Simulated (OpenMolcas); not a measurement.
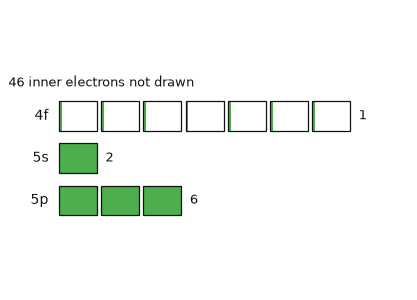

Fig. 1: The outer shells of the leading configuration of the lowest level: a box for each of the 2l + 1 orbitals, shaded by the share of the shell that is filled, with the electron count at the right.

## Multiconfigurational calculation, with input and output: Ce³⁺

Ce³⁺, among 6 point charges of −2 e at 2.6 Å, octahedron (Oh), whose field is part of the energies. Computed at this level: state-averaged SS-CASPT2, IPEA shift 0.25, imaginary shift 0.1 hartree, closed shells 5s 5p correlated, active space 1 electron in the shell 4f, basis ANO-RCC-VDZP, DKH2 scalar Hamiltonian, spin-orbit coupling by RASSI with atomic mean-field integrals (OpenMolcas).

**The input**
```
&GATEWAY
Coord
1

Ce 0.0 0.0 0.0
Basis=ANO-RCC-VDZP
Group=XYZ
NoMove
AngMom=0.0 0.0 0.0
AMFI
XField
3 Angstrom 0
2.600000 0.000000 0.000000 -2.000000
0.000000 2.600000 0.000000 -2.000000
0.000000 0.000000 2.600000 -2.000000
&SEWARD
&RASSCF
FileOrb=start.orb
Symmetry=2
Spin=2
nActEl=1 0 0
Inactive=15 12
Ras2=0 7
CIRoot=7 7 1
SDav=7
CIMx=300
Iter=120 100
PrWF=0.3
OrbListing=Nothing
MaxOrb=0
>>> COPY $Project.JobIph JOB001
&RASSI
NrOfJobIphs=1 7
1 2 3 4 5 6 7
IphNames
JOB001
EJob
SpinOrbit
DIPRint=1.0
SOCoupling=1000.0
Subsets=2
Property=9
'ANGMOM' 1 'ANGMOM' 2 'ANGMOM' 3 'MLTPL  1' 1 'MLTPL  1' 2 'MLTPL  1' 3
'AMFI' 1 'AMFI' 2 'AMFI' 3
SOProperty=3
'ANGMOM' 1 'ANGMOM' 2 'ANGMOM' 3
>>> COPY JOB001 $Project.JobIph
&CASPT2
Multistate=7 1 2 3 4 5 6 7
NoMult
Frozen=14 9
IPEA=0.25
Imaginary=0.1
MaxIter=60
WThr=0.0 0.3 0.05
PrWF=0.5
NoMix
```

The file start.orb holds starting orbitals from an earlier step. A driver script formed the levels outside the program, from RASSI's spin-orbit matrix and the CASPT2 energies (for multi-state variants, the effective Hamiltonian), averaged over the components of each term or state. The log and the time are those of the CASPT2 step.

**Log (extracts)**
```
--- CASPT2 ---
Orbital specifications:
      -----------------------

      Symmetry species                           1   2
                                                ag  au
      Frozen orbitals                           14   9
      Inactive orbitals                          1   3
      Active orbitals                            0   7
      Secondary orbitals                        21  13
      Deleted orbitals                           0   0
      Number of basis functions                 36  32
Type of calculation                        SS-CASPT2
      Fock operator                              state-specific
      IPEA shift                                 0.25
      Real shift                                 0.00
      Imaginary shift                            0.10
      The input orbitals will be transformed to quasi-canonical
Reference energy:       -8859.3812846222
      E2 (Non-variational):      -0.1711689350
      Shift correction:          -0.0001748653
      E2 (Variational):          -0.1713438003
      Total energy:           -8859.5526284225
      Residual norm:              0.0000004752
      Reference weight:           0.94958
      Contributions to the CASPT2 correlation energy
      Active & Virtual Only:         -0.0000000001
      One Inactive Excited:          -0.0255366092
      Two Inactive Excited:          -0.1456323257
Reference energy:       -8859.3787657749
      E2 (Non-variational):      -0.1718313823
      Shift correction:          -0.0001797255
      E2 (Variational):          -0.1720111079
      Total energy:           -8859.5507768828
      Residual norm:              0.0000006149
      Reference weight:           0.94897
      Contributions to the CASPT2 correlation energy
      Active & Virtual Only:         -0.0000000001
      One Inactive Excited:          -0.0261657182
      Two Inactive Excited:          -0.1456656641
::    CASPT2 Root  1     Total energy:  -8859.55262842
::    CASPT2 Root  2     Total energy:  -8859.55077688
::    CASPT2 Root  3     Total energy:  -8859.55073411
::    CASPT2 Root  4     Total energy:  -8859.55073159
::    CASPT2 Root  5     Total energy:  -8859.54760215
::    CASPT2 Root  6     Total energy:  -8859.54760214
::    CASPT2 Root  7     Total energy:  -8859.54720520
```

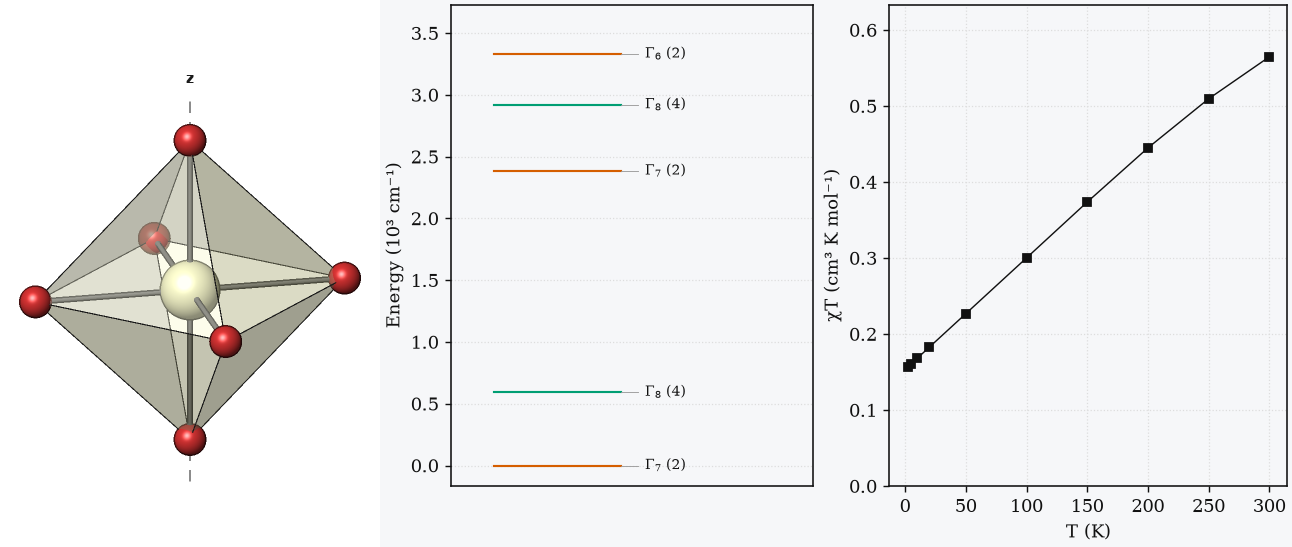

Fig. 2: Ce³⁺ (4f) among 6 point charges of −2 e at 2.6 Å, arranged as: octahedron (Oh), with its levels and susceptibility. Labels give the representation in O, Td, D4 or D3 as the site allows (double group for half-integer spin) where it could be assigned and, in brackets, the degeneracy; spin-free states, where drawn, share the zero of the spin-orbit levels. Powder susceptibility by Van Vleck's formula. The ground level is Γ₇, a Kramers doublet, 100 % from states of spin multiplicity 2, effective J = 2.51, with |mJ| = 3/2 the largest share (83 %). Its principal g values are 1.28, 1.28 and 1.28, isotropic. The next level lies at 593 cm⁻¹ (Γ₈). The lowest J multiplet spreads over 593 cm⁻¹. χT is 0.156 cm³ K mol⁻¹ at 2 K and 0.565 at 300 K, an effective moment of 2.13 μB.

**Key numbers**

- outcome: converged
- energy of the lowest spin-free term: −8859.55263 hartree
- energy of the lowest spin-orbit level: −8859.55791 hartree
- CASPT2 correlation energy: −0.1713 hartree
- largest spread among components of a term: 87.1 cm⁻¹
- lowest reference weight: 0.949
- hardware: 1 CPU thread, shared host
- wall time: 0.97 s

**Remarks**

The components of ²T1, which symmetry makes degenerate, are split by 87 cm⁻¹ in CASPT2. This is an artefact; the levels of such states rest on averages and are uncertain by about as much. To bear in mind: point charges have no covalency.
